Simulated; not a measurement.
**Single-point calculation, with input and output: C$_{2}$H$_{7}$AlClN**

C$_{2}$H$_{7}$AlClN, computed with RKS PBEsol/6-31G.

The geometry comes from this level: PBE0-D4/def2-TZVP. Figures and captions count atoms from 1; the log counts them from 0 in places.

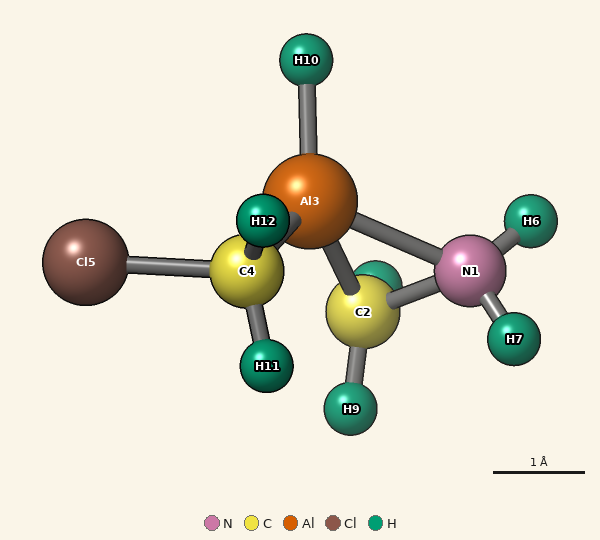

*The structure (ball-and-stick view, seen at a tilt; atoms are numbered from 1 in the order of the input). Sticks mark near contacts.*

**Input file**
```yaml
crystal:
  periodic: [false, false, false]
  atoms:
    - {symbol: N, position_ang: [-0.042064, 1.382187, 0.699102]}
    - {symbol: C, position_ang: [-1.293564, 0.511367, 0.609819]}
    - {symbol: Al, position_ang: [0.303673, -0.588171, 0.490349]}
    - {symbol: C, position_ang: [0.955994, -1.072625, -1.305035]}
    - {symbol: Cl, position_ang: [0.257296, -2.738718, -1.472736]}
    - {symbol: H, position_ang: [0.064579, 1.839155, 1.594286]}
    - {symbol: H, position_ang: [0.026377, 2.077881, -0.030635]}
    - {symbol: H, position_ang: [-1.904933, 0.619421, 1.501950]}
    - {symbol: H, position_ang: [-1.871288, 0.775686, -0.272825]}
    - {symbol: H, position_ang: [0.978740, -1.184466, 1.793240]}
    - {symbol: H, position_ang: [0.568734, -0.494320, -2.144453]}
    - {symbol: H, position_ang: [2.033255, -1.182398, -1.429063]}
basis:
  gaussian: {orbitals: 6-31G}
hamiltonian: {xc: {name: PBEsol}}
accuracy: high
output: {forces: true}
```

Machine: 4 threads of Arm Neoverse V2, 23 GiB of memory available, shared host.

Launch command:
```bash
dft run in.yaml --threads 4 --pin off --events-out ev --progress --plain --max-ram 10444MiB
```

**The program's output**
```
Functional definition: PBEsol
  name "PBEsol"
  cite "Perdew et al., Phys. Rev. Lett. 100, 136406 (2008) doi:10.1103/PhysRevLett.100.136406"
  cite "Perdew, Burke & Ernzerhof, Phys. Rev. Lett. 77, 3865 (1996) doi:10.1103/PhysRevLett.77.3865"
  parent pbesol
  exchange = pbesol_x
  correlation = pbesol_c
1787 factors; integrals over basis functions are off by at most 4.5e-9 eV
mean field evaluation 1: about -22722.4770 eV, gradient 6.9e1 eV
mean field evaluation 2: about -22698.2112 eV, gradient 1.1e2 eV
mean field evaluation 4: about -22733.5397 eV, gradient 8.3e0 eV
mean field evaluation 8: about -22733.6851 eV, gradient 1.1e-1 eV
mean field evaluation 16: about -22733.6851 eV, gradient 4.5e-6 eV
mean field -22733.68513426 eV, -835.4475192390 hartree, gradient 7.7e-8 eV, S^2 0.000000; 0 other end points of the search recorded, 0 dependent functions left out
the calculation of the forces begins
reference -22733.68513849 eV, -835.4475193943 hartree; 28, 28 occupied and 39, 39 virtual orbitals, 1787 factors
Total energy: -22733.68513849 eV, -835.4475193943 hartree
Atom 0 at    -0.042064     1.382187     0.699102 Å, force    -0.194215     0.205865     0.046974 eV/Å
Atom 1 at    -1.293564     0.511367     0.609819 Å, force    -0.310851     0.079682    -0.005696 eV/Å
Atom 2 at     0.303673    -0.588171     0.490349 Å, force     0.245047    -0.283715    -0.096882 eV/Å
Atom 3 at     0.955994    -1.072625    -1.305035 Å, force     0.403102     1.075900     0.173001 eV/Å
Atom 4 at     0.257296    -2.738718    -1.472736 Å, force    -0.695774    -1.789808    -0.267379 eV/Å
Atom 5 at     0.064579     1.839155     1.594286 Å, force     0.286137     0.209732     0.688104 eV/Å
Atom 6 at     0.026377     2.077881    -0.030635 Å, force     0.272005     0.375666    -0.618535 eV/Å
Atom 7 at    -1.904933     0.619421     1.501950 Å, force    -0.264275    -0.128764     0.384772 eV/Å
Atom 8 at    -1.871288     0.775686    -0.272825 Å, force    -0.256139    -0.038062    -0.404122 eV/Å
Atom 9 at     0.978740    -1.184466     1.793240 Å, force     0.182493    -0.150055     0.353574 eV/Å
Atom 10 at     0.568734    -0.494320    -2.144453 Å, force    -0.140958     0.369195    -0.282199 eV/Å
Atom 11 at     2.033255    -1.182398    -1.429063 Å, force     0.473428     0.074364     0.028386 eV/Å
Dipole moment:    -0.071519     1.191373     0.103452 e Å
```

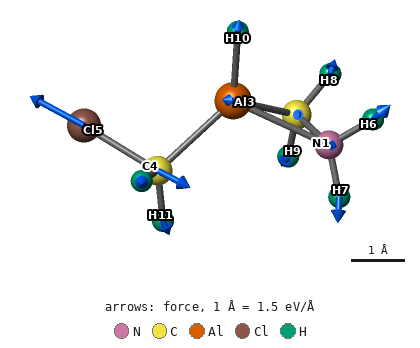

*Forces on the atoms as blue arrows (ball-and-stick view, seen at a tilt; atoms are numbered from 1 in the order of the input).*

The largest act on Cl5 (1.94 eV/Å); C4 (1.16 eV/Å); H6, H7 (0.77 eV/Å). The geometry is not a stationary point of this energy.

**Summary**

- outcome: converged
- total energy: −22733.6851 eV
- SCF solution under orbital rotations: stable
- largest force (length of the vector): 1.939 eV/Å
- dipole moment: 5.75 D
- wall time: 2.4 s (CPU time 8.7 s)
- peak memory: 0.22 GiB
